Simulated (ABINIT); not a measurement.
# BeS (F-43m): G0W0 with ABINIT, start to end, part 2 of 2

How does a plane-wave GW calculation on BeS (F-43m) run from the first input to the gap?

ABINIT 10.8.3; PBE and many-body steps on it, plane waves. Known limits of the many-body steps: not at the basis limit; coarse k mesh.

So far. Step 2 (Ground state): The gap is indirect, with the least direct gap 2.55 eV higher. Step 3 (Bands along the symmetry lines): The gap is 3.114 eV, as in the run before at this level.

The database entry behind the starting cell differs from later determinations by our own check (0.1 to 0.3 % short, probably kX units), so it need not match the best structure at ambient conditions.

## Step 4: Empty states on the mesh, 4×4×4 mesh, 30 bands

Level of this step: DFT, PBE, plane waves, norm-conserving pseudopotentials (ABINIT).

The sums over transitions need many empty states on a uniform mesh; this step solves for them.

run.abi reads:

```
acell 3*1.0 Angstrom
rprim 
  0.000000000000 2.425000000000 2.425000000000
  2.425000000000 -0.000000000000 2.425000000000
  2.425000000000 2.425000000000 -0.000000000000
ntypat 2
znucl 4 16
natom 2
typat 1 2
xred 
  0.000000000000 0.000000000000 0.000000000000
  0.250000000000 0.250000000000 0.250000000000
pp_dirpath "pseudos"
pseudos "Be.upf, S.upf"
ecut 38
ngkpt 4 4 4
nshiftk 1
shiftk 0 0 0
kptopt 1
chksymbreak 0
iscf -2
irdden 1
istwfk *1
nband 30
nbdbuf 4
tolwfr 1e-09
nstep 60
prtvol 0
indata_prefix "in"
outdata_prefix "out"
tmpdata_prefix "tmp"
```

Run with:

```console
$ OMP_NUM_THREADS=1 mpirun -n 4 abinit run.abi > log
```

Numbers of over 12 decimals in the logs are rounded to 6 here.

Output:

```text
.Version 10.8.3 of ABINIT. v10.8.2 released Aug 2026.

 Symmetries : space group F-4 3 m (#216); Bravais cF (face-center cubic)
[... echo of the input left out ...]
== DATASET  1 ==================================================================
-   mpi_nproc: 4, omp_nthreads: 1 (-1 if OMP is not activated)

--- !DatasetInfo
iteration_state: {dtset: 1, }
dimensions: {natom: 2, nkpt: 8, mband: 30, nsppol: 1, nspinor: 1, nspden: 1, mpw: 2180, }
cutoff_energies: {ecut:  38.0, pawecutdg:  -1.0, }
electrons: {nelect:   1.00000000E+01, charge:   0.00000000E+00, occopt:   1.00000000E+00, tsmear:   1.00000000E-02, }

 Real(R)+Recip(G) space primitive vectors, cartesian coordinates (Bohr,Bohr^-1):
 R(1)=  0.0000000  4.5825859  4.5825859  G(1)= -0.1091087  0.1091087  0.1091087
 R(2)=  4.5825859  0.0000000  4.5825859  G(2)=  0.1091087 -0.1091087  0.1091087
 R(3)=  4.5825859  4.5825859  0.0000000  G(3)=  0.1091087  0.1091087 -0.1091087
 Unit cell volume ucvol=  1.9246946E+02 bohr^3
 Angles (23,13,12)=  6.00000000E+01  6.00000000E+01  6.00000000E+01 degrees

 getcut: wavevector=  0.0000  0.0000  0.0000  ngfft=  36  36  36
         ecut(hartree)=     38.000   => boxcut(ratio)=   2.00180

--- Pseudopotential description ------------------------------------------------
- Be Generated using ONCVPSP code by D. R. Hamann
-  4.00000   4.00000  171031                  znucl, zion, pspdat
12 -101130 1 -1 1358                          pspcod,pspxc,lmax,lloc,mmax
     nproj     2     2     0
  pspatm : epsatm=    3.09777737
         --- l  ekb(1:nproj) -->
             0   -6.963791   -2.566656
             1   -2.597416   -0.573818
 pspatm: atomic psp has been read  and splines computed

- S Generated using ONCVPSP code by D. R. Hamann
- 16.00000   6.00000  171031                  znucl, zion, pspdat
12 -101130 2 -1 1146                          pspcod,pspxc,lmax,lloc,mmax
     nproj     2     2     2
  pspatm : epsatm=    9.01821529
         --- l  ekb(1:nproj) -->
             0    6.763951    0.574108
[...]
pspatm: atomic psp has been read  and splines computed

--------------------------------------------------------------------------------

================================================================================
 prteigrs : about to open file out_EIG
 Non-SCF case, kpt    1 (  0.00000  0.00000  0.00000), residuals and eigenvalues=
  8.25E-11  9.11E-11  2.47E-10  8.42E-10  8.55E-10  1.03E-10  2.13E-10  6.12E-10
  1.41E-10  7.81E-11  3.38E-10  6.91E-10  4.18E-11  1.02E-10  7.95E-10  8.05E-10
  1.61E-10  2.08E-10  3.83E-10  4.14E-10  4.44E-10  1.77E-10  7.70E-10  3.33E-10
  8.98E-10  3.14E-10  7.66E-10  8.08E-05  7.01E-04  1.51E-04
 -3.4963E+00 -3.6259E-01  1.4045E-01  1.4045E-01  1.4045E-01  3.4860E-01
  3.4860E-01  3.4860E-01  3.5691E-01  6.0540E-01  6.0540E-01  6.8921E-01
  7.4886E-01  7.4886E-01  7.4886E-01  9.3957E-01  1.1893E+00  1.1893E+00
  1.1893E+00  1.3611E+00  1.3611E+00  1.3611E+00  1.4033E+00  1.4033E+00
  1.6207E+00  1.6207E+00  1.6207E+00  1.9595E+00  1.9654E+00  1.9690E+00
 prteigrs : prtvol=0 or 1, do not print more k-points.

--- !ResultsGS
iteration_state: {dtset: 1, }
comment   : Summary of ground state results
lattice_vectors:
- [  0.0000000,   4.5825859,   4.5825859, ]
- [  4.5825859,  -0.0000000,   4.5825859, ]
- [  4.5825859,   4.5825859,  -0.0000000, ]
lattice_lengths: [   6.48076,    6.48076,    6.48076, ]
lattice_angles: [ 60.000,  60.000,  60.000, ] # degrees, (23, 13, 12)
lattice_volume:   1.9246946E+02
convergence: {deltae:  0.000E+00, res2:  0.000E+00, residm:  9.685E-10, diffor:  0.000E+00, }
etotal    :  -2.50699179E+01
entropy   :   0.00000000E+00
fermie    :   1.40452550E-01
cartesian_stress_tensor: null
pressure_GPa: null
xred      :
- [  0.0000E+00,   0.0000E+00,   0.0000E+00, Be]
- [  2.5000E-01,   2.5000E-01,   2.5000E-01,  S]
cartesian_forces: null
force_length_stats: {min: null, max: null, mean: null, }

 Integrated electronic density in atomic spheres:
 ------------------------------------------------
 Atom  Sphere_radius  Integrated_density
[...]
================================================================================

 ----iterations are completed or convergence reached----

 Mean square residual over all n,k,spin=   33.961E-11; max=  96.851E-11
 reduced coordinates (array xred) for    2 atoms
       0.000000000000      0.000000000000      0.000000000000
       0.250000000000      0.250000000000      0.250000000000

 cartesian coordinates (angstrom) at end:
    1      0.000000     0.000000     0.000000
    2      1.212500     1.212500     1.212500
 length scales=  1.889726125908  1.889726125908  1.889726125908 bohr
              =  1.000000000000  1.000000000000  1.000000000000 angstroms
 prteigrs : about to open file out_EIG
 Eigenvalues (hartree) for nkpt=   8  k points:
 kpt#   1, nband= 30, wtk=  0.01563, kpt=  0.0000  0.0000  0.0000 (reduced coord)
  -3.49631   -0.36259    0.14045    0.14045    0.14045    0.34860    0.34860    0.34860
   0.35691    0.60540    0.60540    0.68921    0.74886    0.74886    0.74886    0.93957
   1.18935    1.18935    1.18935    1.36106    1.36106    1.36106    1.40327    1.40327
   1.62066    1.62066    1.62066    1.95955    1.96542    1.96900
 prteigrs : prtvol=0 or 1, do not print more k-points.

== END DATASET(S) ==============================================================
================================================================================

 -outvars: echo values of variables after computation  --------
            nband          30
             nkpt           8
          spgroup         216
 [... the other variables as echoed above ...]

 Calculation completed.
```

Wall time 3.3 s (4 MPI ranks of Arm Neoverse V1, shared host); peak memory 0.29 GiB.

This step gave:

```yaml
gap: 3.114 eV
k_of_the_valence_top: 0, 0, 0
k_of_the_conduction_bottom: 0.5, 0.5, 0
least_direct_gap: 5.664 eV
k_points_computed: 8
lowest_point_of_the_top_converged_band_above_the_valence_top: 37.24 eV
```

On this mesh the gap is 3.114 eV.

## Step 5: Screening, 4×4×4 mesh, 26 bands, screening to 108.8 eV

The RPA dielectric matrix is built and inverted for each q.

This step: RPA screening on PBE, plane waves, norm-conserving pseudopotentials.

run.abi, as its differences from that of step 4:

```diff
@@ -20,10 +20,11 @@
 chksymbreak 0
-iscf -2
-irdden 1
 istwfk *1
-nband 30
-nbdbuf 4
-tolwfr 1e-09
-nstep 60
-prtvol 0
+occopt 1
+irdwfk 1
+optdriver 3
+nband 26
+ecuteps 4
+inclvkb 2
+awtr 1
+symchi 1
 indata_prefix "in"
```

Output:

```text
.Version 10.8.3 of ABINIT. v10.8.2 released Aug 2026.

 Symmetries : space group F-4 3 m (#216); Bravais cF (face-center cubic)
[... echo of the input left out ...]
== DATASET  1 ==================================================================
-   mpi_nproc: 4, omp_nthreads: 1 (-1 if OMP is not activated)

--- !DatasetInfo
iteration_state: {dtset: 1, }
dimensions: {natom: 2, nkpt: 8, mband: 26, nsppol: 1, nspinor: 1, nspden: 1, mpw: 2180, }
cutoff_energies: {ecut:  38.0, pawecutdg:  -1.0, }
electrons: {nelect:   1.00000000E+01, charge:   0.00000000E+00, occopt:   1.00000000E+00, tsmear:   1.00000000E-02, }

 SCREENING: Calculation of the susceptibility and dielectric matrices

 Based on a program developped by R.W. Godby, V. Olevano, G. Onida, and L. Reining.
 Incorporated in ABINIT by V. Olevano, G.-M. Rignanese, and M. Torrent.
.Using double precision arithmetic ; gwpc =  8

[... cell and pseudopotentials left out ...]
--------------------------------------------------------------------------------

 ==== K-mesh for the wavefunctions ====
 Number of points in the irreducible wedge :     8
[... list of points left out ...]
 Together with 24 symmetry operations and time-reversal symmetry
 yields    64 points in the full Brillouin Zone.

 ==== Q-mesh for the screening function ====
 Number of points in the irreducible wedge :     8
[... list of points left out ...]
 Together with 24 symmetry operations and time-reversal symmetry
 yields    64 points in the full Brillouin Zone.

 setmesh: FFT mesh size selected  =    24x   24x   24
          total number of points  =        13824

 vcoul_init : cutoff-mode = AUXILIARY_FUNCTION
 q-points for optical limit:   1
     1)      0.000010    0.000020    0.000030

- screening: taking advantage of time-reversal symmetry
- Maximum band index for partially occupied states nbvw = 5
- Remaining bands to be divided among processors   nbcw = 21
- Number of bands treated by each node ~5

 Number of electrons calculated from density =   10.0000; Expected =   10.0000
 average of density, n =  0.051956
 r_s =    1.6625
 omega_plasma =   21.9874 [eV]

 calculating chi0 at frequencies [eV] :
  1    0.000000E+00    0.000000E+00
  2    0.000000E+00    2.198744E+01

--------------------------------------------------------------------------------
  q-point number  1        q = ( 0.000000, 0.000000, 0.000000) [r.l.u.]
--------------------------------------------------------------------------------
[... chi0 elements left out ...]
 For q-point:  0.000010 0.000020 0.000030
  dielectric constant =   5.7398
  dielectric constant without local fields =   6.6407

  Average fulfillment of the sum rule on Im[epsilon] for q-point    1 :     47.79  [%]
[... wings left out ...]
  q-point number  2        q = ( 0.250000, 0.000000, 0.000000) [r.l.u.]
--------------------------------------------------------------------------------
[... chi0 elements left out ...]
  Average fulfillment of the sum rule on Im[epsilon] for q-point    2 :     69.18  [%]

 [... 6 further q-points ...]
```

Wall time 3.1 s (4 MPI ranks); peak memory 0.4 GiB.

This step gave:

- ε∞ with local fields, on this mesh, along the program's q direction: 5.740
- the same without local fields: 6.641
- plasma frequency: 21.99 eV
- plane waves in the screening matrix: 65

Local fields lower ε∞ by 14 %. On a Γ-centred mesh this coarse the value itself is usually too large, while a short band sum pulls it down.

## Step 6: Self-energy, 4×4×4 mesh, 26 bands, screening to 108.8 eV

The self-energy is evaluated for the states that the input lists, and the levels follow from it, in one-shot runs by the linearised quasiparticle equation.

This step: G0W0 on PBE, plane waves, norm-conserving pseudopotentials.

run.abi, as its differences from that of step 5:

```diff
@@ -23,8 +23,17 @@
 irdwfk 1
-optdriver 3
+optdriver 4
 nband 26
+gwcalctyp 0
+ecutsigx 38
+symsigma 1
+nkptgw 2
+kptgw 
+  0.0000000000 0.0000000000 0.0000000000
+  0.5000000000 0.5000000000 0.0000000000
+bdgw 
+  3 8
+  4 7
 ecuteps 4
-inclvkb 2
-awtr 1
-symchi 1
+irdscr 1
+ppmodel 1
 indata_prefix "in"
```

Output:

```text
.Version 10.8.3 of ABINIT. v10.8.2 released Aug 2026.

 Symmetries : space group F-4 3 m (#216); Bravais cF (face-center cubic)
[... echo of the input left out ...]
== DATASET  1 ==================================================================
-   mpi_nproc: 4, omp_nthreads: 1 (-1 if OMP is not activated)

--- !DatasetInfo
iteration_state: {dtset: 1, }
dimensions: {natom: 2, nkpt: 8, mband: 26, nsppol: 1, nspinor: 1, nspden: 1, mpw: 2180, }
cutoff_energies: {ecut:  38.0, pawecutdg:  -1.0, }
electrons: {nelect:   1.00000000E+01, charge:   0.00000000E+00, occopt:   1.00000000E+00, tsmear:   1.00000000E-02, }

 SIGMA: Calculation of the GW corrections

 Based on a program developped by R.W. Godby, V. Olevano, G. Onida, and L. Reining.
 Incorporated in ABINIT by V. Olevano, G.-M. Rignanese, and M. Torrent.
.Using double precision arithmetic ; gwpc =  8

[... cell and pseudopotentials left out ...]
--------------------------------------------------------------------------------

 ==== K-mesh for the wavefunctions ====
 Number of points in the irreducible wedge :     8
[... list of points left out ...]
 Together with 24 symmetry operations and time-reversal symmetry
 yields    64 points in the full Brillouin Zone.

 ==== Q-mesh for screening function ====
 Number of points in the irreducible wedge :     8
[... list of points left out ...]
 Together with 24 symmetry operations and time-reversal symmetry
 yields    64 points in the full Brillouin Zone.

 vcoul_init : cutoff-mode = AUXILIARY_FUNCTION
 q-points for optical limit:   1
     1)      0.000010    0.000020    0.000030
 setmesh: FFT mesh size selected  =    36x   36x   36
          total number of points  =        46656

 Number of electrons calculated from density =   10.0000; Expected =   10.0000
 average of density, n =  0.051956
 r_s =    1.6625
 omega_plasma =   21.9874 [eV]

 === KS Band Gaps ===
  >>>> For spin  1
   Minimum direct gap =   5.6639 [eV], located at k-point      :   0.0000  0.0000  0.0000
   Fundamental gap    =   3.1135 [eV], Top of valence bands at :   0.0000  0.0000  0.0000
                                       Bottom of conduction at :   0.5000  0.5000  0.0000
 SIGMA fundamental parameters:
 PLASMON POLE MODEL  1
 number of plane-waves for SigmaX                 2109
 number of plane-waves for SigmaC and W             65
 number of plane-waves for wavefunctions          2109
 number of bands                                    26
 number of independent spin polarizations            1
 number of spinorial components                      1
 number of k-points in IBZ                           8
 number of q-points in IBZ                           8
 number of symmetry operations                      24
 number of k-points in BZ                           64
 number of q-points in BZ                           64
 number of frequencies for dSigma/dE                 9
 frequency step for dSigma/dE [eV]                0.25
 number of omega for Sigma on real axis              0
 max omega for Sigma on real axis  [eV]           0.00
 zcut for avoiding poles [eV]                     0.10

 EPSILON^-1 parameters (SCR file):
 dimension of the eps^-1 matrix on file             65
 dimension of the eps^-1 matrix used                65
 number of plane-waves for wavefunctions          2109
 number of bands                                    26
 number of q-points in IBZ                           8
 number of frequencies                               2
 number of real frequencies                          1
 number of imag frequencies                          1

 matrix elements of self-energy operator (all in [eV])

 Perturbative Calculation

--- !SelfEnergy_ee
iteration_state: {dtset: 1, }
kpoint     : [   0.000,    0.000,    0.000, ]
spin       : 1
KS_gap     :    5.664
QP_gap     :    7.475
Delta_QP_KS:    1.811
data: !SigmaeeData |
     Band     E0 <VxcDFT>   SigX SigC(E0)      Z dSigC/dE  Sig(E)    E-E0       E
        3   3.822 -13.734 -16.694   2.291   0.800  -0.251 -14.269  -0.536   3.286
        4   3.822 -13.734 -16.694   2.291   0.800  -0.251 -14.269  -0.536   3.286
        5   3.822 -13.734 -16.694   2.291   0.800  -0.251 -14.269  -0.536   3.286
        6   9.486 -11.063  -5.752  -3.748   0.816  -0.226  -9.788   1.275  10.761
        7   9.486 -11.063  -5.752  -3.748   0.816  -0.226  -9.788   1.275  10.761
        8   9.486 -11.063  -5.752  -3.748   0.816  -0.226  -9.788   1.275  10.761

--- !SelfEnergy_ee
iteration_state: {dtset: 1, }
kpoint     : [   0.500,    0.500,    0.000, ]
spin       : 1
KS_gap     :    5.752
QP_gap     :    7.239
Delta_QP_KS:    1.487
data: !SigmaeeData |
     Band     E0 <VxcDFT>   SigX SigC(E0)      Z dSigC/dE  Sig(E)    E-E0       E
        4   1.183 -12.598 -16.427   2.867   0.790  -0.265 -13.358  -0.759   0.424
        5   1.183 -12.598 -16.427   2.867   0.790  -0.265 -13.358  -0.759   0.424
        6   6.935  -9.342  -5.026  -3.437   0.828  -0.208  -8.614   0.728   7.663
        7   8.740 -10.497  -5.690  -3.557   0.822  -0.216  -9.469   1.028   9.768

== END DATASET(S) ==============================================================
================================================================================

 -outvars: echo values of variables after computation  --------
           etotal      0.0000000000E+00
            nband          26
             nkpt           8
          spgroup         216
 [... the other variables as echoed above ...]

 Calculation completed.
```

Wall time 2.2 s (4 MPI ranks); peak memory 0.12 GiB; 8.7 s of CPU time.

Numbers from this step:

```yaml
g0w0_gap_on_the_points_computed: 4.377 eV
starting_gap_on_the_mesh: 3.114 eV
k_of_the_valence_top: 0, 0, 0
k_of_the_conduction_bottom: 0.5, 0.5, 0
z_at_the_valence_top: 0.8
z_at_the_conduction_bottom: 0.828
least_direct_g0w0_gap_on_the_computed_points: 7.239 eV
```

The gap on the mesh goes from 3.11 eV to 4.38 eV, a correction of +1.26 eV.

Limits: finite bands, cutoff and mesh; coarse k mesh. v1 is the top filled band, c1 the lowest empty one. Levels before and after the correction, in eV, zero at the valence-band top of each column:

```tsv
	conduction bottom	valence top
Kohn-Sham	3.11	0.00
G0W0	4.38	0.00
```

```tsv
	level	energy (eV)
Kohn-Sham	Γ v3-v1	0.000
Kohn-Sham	Γ c1-c3	5.664
Kohn-Sham	(0.5 0.5 0) v2-v1	-2.638
Kohn-Sham	(0.5 0.5 0) c1	3.114
Kohn-Sham	(0.5 0.5 0) c2	4.918
G0W0	Γ v3-v1	0.000
G0W0	Γ c1-c3	7.475
G0W0	(0.5 0.5 0) v2-v1	-2.862
G0W0	(0.5 0.5 0) c1	4.377
G0W0	(0.5 0.5 0) c2	6.482
```

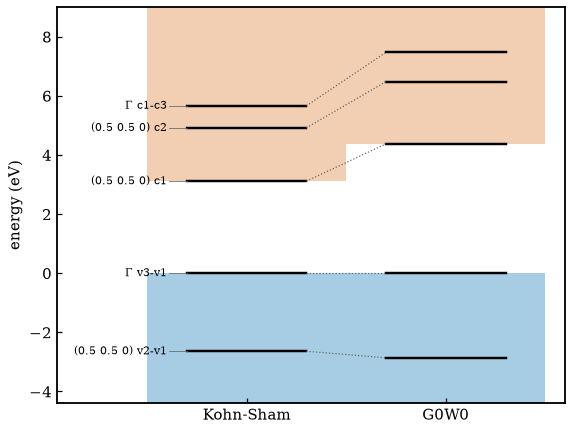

Levels before and after the correction. Shaded: valence and conduction bands.

## Step 7: Where the time went

Times are wall times on 4 MPI ranks of Arm Neoverse V1, shared host, good to a factor of about two.

```tsv
step	time	share	memory (GiB)
ground state	6.5 s	31 %	0.31
bands along the symmetry lines	5.9 s	28 %	0.3
empty states on the mesh	3.3 s	16 %	0.29
screening	3.1 s	15 %	0.4
self-energy	2.2 s	11 %	0.12
```

## Step 8: Results

| Property | Result |
| --- | --- |
| PBE gap | 3.11 eV, indirect |
| G0W0 gap on the mesh | 4.38 eV |
| GW settings | 4×4×4 mesh, 26 bands, screening to 108.8 eV, Godby-Needs plasmon pole |
| known limits | not at the basis limit; coarse k mesh |

What this shows: G0W0 moves the gap on the mesh from 3.11 eV to 4.38 eV (+1.26 eV), with Z of 0.80 and 0.83 at the edges. Local fields lower the RPA ε∞ on this mesh from 6.64 to 5.74; a Γ-centred mesh this coarse tends to raise both, most where the direct gap is narrow, while a short band sum lowers them. Only 2 of the mesh's irreducible points were corrected, so a valley elsewhere could overtake. Bands and cutoff are finite, so the gap is not at the basis limit. The miss can reach some tenths of an eV and take either sign; the mesh is an error of its own. In the G0W0 run levels were corrected at 2 k points alone, so a gap called «on the mesh» is the least over those, and an edge elsewhere would be missed. The 4×4×4 mesh is coarse for this cell, which bears on the long-range parts of exchange and screening.

[Paths, hosts, dates, memory and timing lines, banners, echoed tables and standing remarks are left out of the program output.]

[Logs are printed without paths, hosts, clocks, repeated set-up lines and the standing remarks that a program may print on its own settings, such as how far it seeks lower states.]

[Runs of the session that timed out or met a known fault of the program may be left out.]

[Hosts, paths, dates, database ids (printed as entryN), source tags and the programs' standing remarks are cut or masked in the printed files.]

[G0W0 gaps are taken among the corrected bands and points alone; a level outside them can change the order at an edge.]

[Where the unnamed code stands beside ABINIT at settings called matched, ABINIT's density can come from a denser mesh and the files from another edition; pairs whose starting gaps differed by over 0.03 eV were left out, so agreement reads better than it is.]
